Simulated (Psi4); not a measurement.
# SiH2Cl2 (dichlorosilane (DCS)): revPBE/6-311+G(d,p)

Aim: the vertical electron affinity of SiH2Cl2 (dichlorosilane (DCS)) at revPBE/6-311+G**, from 2 runs. 

The results are computed with Psi4 1.11.

1 further run of the same task is left out (set aside as unsound or not needed).

**The experiment to reproduce.**

NIST CCCBDB quotes, for the gas: dipole moment 1.13 D.

How close the calculation comes is told below.

## (1) The structure to begin with

SiH2Cl2: 5 atoms, total charge 0, spin state singlet. As SMILES, `Cl[SiH2]Cl`. Geometry: relaxed at PBE0-D4/def2-TZVP.

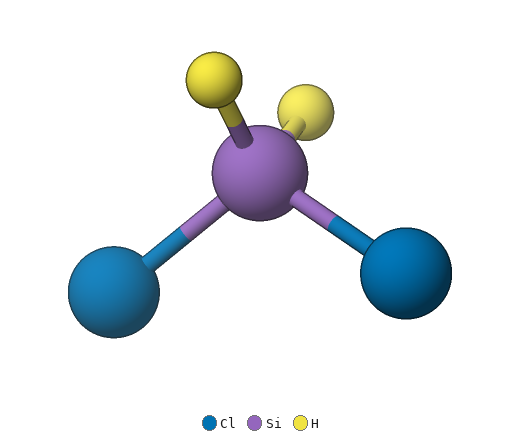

Viewed from a chosen angle; chlorine blue, silicon purple, hydrogen yellow.

## (2) Energy and forces at revPBE/6-311+G(d,p)

input.json

```json
{
 "schema_name": "qcschema_input",
 "schema_version": 1,
 "molecule": {
  "schema_name": "qcschema_molecule",
  "schema_version": 2,
  "symbols": ["Cl", "Si", "Cl", "H", "H"],
  "geometry": [-1.95794524, -0.74341826, 3.04113625, 0.25851453, -0.13549336, -0.05461309, -1.51026912, 2.26162423, -2.50199739, 0.6651836, -2.57418493, -1.34397322, 2.63900253, 1.05182156, 0.78121278],
  "molecular_charge": 0,
  "molecular_multiplicity": 1,
  "fix_symmetry": "c1"
 },
 "driver": "gradient",
 "model": {
  "method": "revpbe",
  "basis": "6-311+G**"
 },
 "keywords": {
  "puream": true,
  "e_convergence": 1e-09,
  "d_convergence": 1e-08,
  "scf_type": "pk",
  "dft_radial_points": 99,
  "dft_spherical_points": 590
 }
}
```

Launch:

```
$ psi4 --qcschema input.json -n 1 --memory 1600MB
```

stdout:

```text
[...]
  Running in c1 symmetry.
[...]
  Nuclear repulsion =  191.963421061022530
[...]
  Multiplicity = 1
[...]
  Nalpha       = 25
  Nbeta        = 25
[...]
    Number of basis functions: 102
[...]
   @RKS iter   1: -1210.89844154026468   -3.63697e-02   4.59014e-03 ADIIS/DIIS
[...]
   @RKS iter  10: -1210.97916323165600   -1.36424e-12   2.28135e-09 DIIS
[...]
    Orbital Energies [Eh]
    ---------------------
    Doubly Occupied:
       1A   -100.716468     2A   -100.716463     3A    -65.486147
       4A     -9.199314     5A     -9.199304     6A     -7.017733
       7A     -7.017726     8A     -7.010400     9A     -7.010393
      10A     -7.009954    11A     -7.009947    12A     -5.129678
      13A     -3.537222    14A     -3.534954    15A     -3.531687
      16A     -0.787913    17A     -0.763737    18A     -0.508255
      19A     -0.384819    20A     -0.378390    21A     -0.375257
      22A     -0.311532    23A     -0.305227    24A     -0.296921
      25A     -0.286914
[...]
  @RKS Final Energy: -1210.97916323165600
   => Energetics <=
    Nuclear Repulsion Energy =            191.9634210610225296
    One-Electron Energy =               -2055.3588901370617350
    Two-Electron Energy =                 730.3753867443579111
    DFT Exchange-Correlation Energy =     -77.9590808999746230
    Empirical Dispersion Energy =           0.0000000000000000
    VV10 Nonlocal Energy =                  0.0000000000000000
    Total Energy =                      -1210.9791632316560026
[...]
 Multipole Moments:
 ------------------------------------------------------------------------------------
     Multipole            Electronic (a.u.)      Nuclear  (a.u.)        Total (a.u.)
 ------------------------------------------------------------------------------------
 L = 1.  Multiply by 2.5417464519 to convert [e a0] to [Debye]
 Dipole X            :         -2.8472536            3.3608640            0.5136104
 Dipole Y            :          1.2783929           -1.5089095           -0.2305166
 Dipole Z            :          0.4631863           -0.5468273           -0.0836409
 Magnitude           :                                                    0.5691479
[...]
  -Total Gradient:
     Atom            X                  Y                   Z
    ------   -----------------  -----------------  -----------------
       1        0.006917183200     0.002615609521    -0.010888892274
       2       -0.007115256939     0.003209305358     0.001138741217
       3        0.005338918907    -0.008135596083     0.008919962909
       4       -0.000717158814     0.004567247130     0.002414047098
       5       -0.004428635310    -0.002254345634    -0.001583051124
[...]
```

The result, in JSON:

```text
{
 "driver": "gradient",
 "model": {
  "method": "revpbe",
  "basis": "6-311+G**"
 },
 "success": true,
 "return_result": [0.006917183199944138, 0.0026156095214096634, -0.010888892274194817, -0.007115256938716778, 0.0032093053579223645, 0.0011387412169955174, 0.005338918907219395, -0.008135596083493846, 0.008919962909472653, -0.000717158813954101, 0.0045672471304279705, 0.0024140470977313255, -0.004428635310028267, -0.002254345633744867, -0.0015830511243968212],
 "properties": {
  "calcinfo_nbasis": 102,
  "calcinfo_nmo": 102,
  "calcinfo_nalpha": 25,
  "calcinfo_nbeta": 25,
  "calcinfo_natom": 5,
  "nuclear_repulsion_energy": 191.96342106102253,
  "return_energy": -1210.979163231656,
  "return_gradient": [0.006917183199944138, 0.0026156095214096634, -0.010888892274194817, -0.007115256938716778, 0.0032093053579223645, 0.0011387412169955174, 0.005338918907219395, -0.008135596083493846, 0.008919962909472653, -0.000717158813954101, 0.0045672471304279705, 0.0024140470977313255, -0.004428635310028267, -0.002254345633744867, -0.0015830511243968212],
  "scf_one_electron_energy": -2055.3588901370617,
  "scf_two_electron_energy": 730.3753867443579,
  "scf_xc_energy": -77.95908089997462,
  "scf_dipole_moment": [0.5136103615767551, -0.23051659369399768, -0.08364094615561257],
  "scf_total_energy": -1210.979163231656,
  "scf_total_gradient": [0.006917183199944138, 0.0026156095214096634, -0.010888892274194817, -0.007115256938716778, 0.0032093053579223645, 0.0011387412169955174, 0.005338918907219395, -0.008135596083493846, 0.008919962909472653, -0.000717158813954101, 0.0045672471304279705, 0.0024140470977313255, -0.004428635310028267, -0.002254345633744867, -0.0015830511243968212],
  "scf_iterations": 10
 }
}
```

Run time: 16 s. Hardware: 1 thread of Intel Xeon Platinum 8375C at 2.90GHz (Ice Lake), shared host; peak memory 0.72 GiB.

## (3) The doublet anion: the energy at U-revPBE/6-311+G(d,p)

job.py

```python
import psi4

psi4.set_memory(1600000000)
psi4.set_num_threads(1)
psi4.core.set_output_file('psi4.out', False)

molecule = psi4.geometry("""
-1 2
Cl    -1.036100    -0.393400     1.609300
Si     0.136800    -0.071700    -0.028900
Cl    -0.799200     1.196800    -1.324000
H      0.352000    -1.362200    -0.711200
H      1.396500     0.556600     0.413400
symmetry c1
""")

options = {'reference': 'uks', 'puream': True, 'e_convergence': 1e-09, 'd_convergence': 1e-08, 'scf_type': 'pk', 'dft_radial_points': 99, 'dft_spherical_points': 590, 'maxiter': 100}
psi4.set_options(options)

result, w = psi4.energy("revpbe/6-311+G**", return_wfn=True)
psi4.oeprop(w, "DIPOLE", "MAYER_INDICES", "QUADRUPOLE", title="REVPBE")
print(f'total energy {result:.8f} hartree = {result * 27.211386:.5f} eV')
```

Launch:

```
$ python job.py
```

psi4.out:

```text
[...]
  Running in c1 symmetry.
[...]
  Nuclear repulsion =  191.963420987880852
[...]
  Multiplicity = 2
[...]
  Nalpha       = 26
  Nbeta        = 25
[...]
    Number of basis functions: 102
[...]
   @UKS iter   1: -1210.71798196567329    1.44092e-01   6.21788e-03 ADIIS/DIIS
[...]
   @UKS iter  16: -1210.94912662606066   -3.81988e-11   8.65255e-09 DIIS
[...]
   @S^2 Observed:                7.505421932E-01
[...]
    Orbital Energies [Eh]
    ---------------------
    Alpha Occupied:
       1A   -100.551640     2A   -100.551544     3A    -65.301276
       4A     -9.035299     5A     -9.035205     6A     -6.853139
       7A     -6.853044     8A     -6.846558     9A     -6.846467
      10A     -6.846360    11A     -6.846265    12A     -4.946525
      13A     -3.354887    14A     -3.351835    15A     -3.347965
      16A     -0.625819    17A     -0.602793    18A     -0.342059
      19A     -0.224378    20A     -0.213696    21A     -0.210752
      22A     -0.153020    23A     -0.148747    24A     -0.139790
      25A     -0.125191    26A      0.092319
    Alpha Virtual:
[...]
  @UKS Final Energy: -1210.94912662606066
   => Energetics <=
    Nuclear Repulsion Energy =            191.9634209878808520
    One-Electron Energy =               -2063.6670266261871802
    Two-Electron Energy =                 738.8678915743765856
    DFT Exchange-Correlation Energy =     -78.1134125621311028
    Empirical Dispersion Energy =           0.0000000000000000
    VV10 Nonlocal Energy =                  0.0000000000000000
    Total Energy =                      -1210.9491266260606608
[...]
 Multipole Moments:
 ------------------------------------------------------------------------------------
     Multipole            Electronic (a.u.)      Nuclear  (a.u.)        Total (a.u.)
 ------------------------------------------------------------------------------------
 L = 1.  Multiply by 2.5417464519 to convert [e a0] to [Debye]
 Dipole X            :         -5.1011601            3.3608640           -1.7402961
 Dipole Y            :          2.2904649           -1.5089095            0.7815554
 Dipole Z            :          0.8295687           -0.5468273            0.2827414
 Magnitude           :                                                    1.9285752
 L = 2.  Multiply by 1.3450342976 to convert [e a0^2] to [Debye ang]
 Quadrupole XX       :       -111.2569968           58.3587531          -52.8982437
 Quadrupole XY       :         15.7922953           -9.5477863            6.2445090
[...]
```

The script printed:

```text
total energy -1210.94912663 hartree = -32951.60411 eV
```

Run time: 23 s. Hardware: 1 thread of Intel Xeon Platinum 8375C at 2.90GHz (Ice Lake), shared host; peak memory 0.72 GiB.

## (4) What came out

Level: revPBE/6-311+G**.

| quantity | value |
| --- | --- |
| singlet SiH2Cl2: total energy | -1210.97916 Eh |
| singlet SiH2Cl2: dipole moment | 1.45 D |
| singlet SiH2Cl2: HOMO energy | -7.81 eV |
| singlet SiH2Cl2: LUMO energy | -1.14 eV |
| singlet SiH2Cl2: HOMO–LUMO gap | 6.67 eV |
| singlet SiH2Cl2: largest force on an atom | 0.679 eV/Å |
| doublet anion: total energy | -1210.94913 Eh |
| doublet anion: HOMO energy (highest over α and β) | 2.51 eV |
| doublet anion: LUMO energy (lowest over α and β) | 2.74 eV |
| doublet anion: ⟨S²⟩ | 0.751 |
| vertical electron affinity (to the doublet anion) | -0.817 eV |

What this shows: The anion lies 0.82 eV (18.8 kcal/mol) above the neutral: the electron isn't bound at this level, and such a value depends on the basis. The largest force (singlet SiH2Cl2) is 0.68 eV/Å: the shape isn't a stationary point for this species at this level. At revPBE/6-311+G**: Experiment gives 1.13 D for the dipole moment (NIST CCCBDB), so the computed value is 0.32 D (28 %) too high. The HOMO (doublet anion) lies at positive energy, 2.51 eV, as semi-local functionals often give for anions; only total energies tell whether the electron is bound.
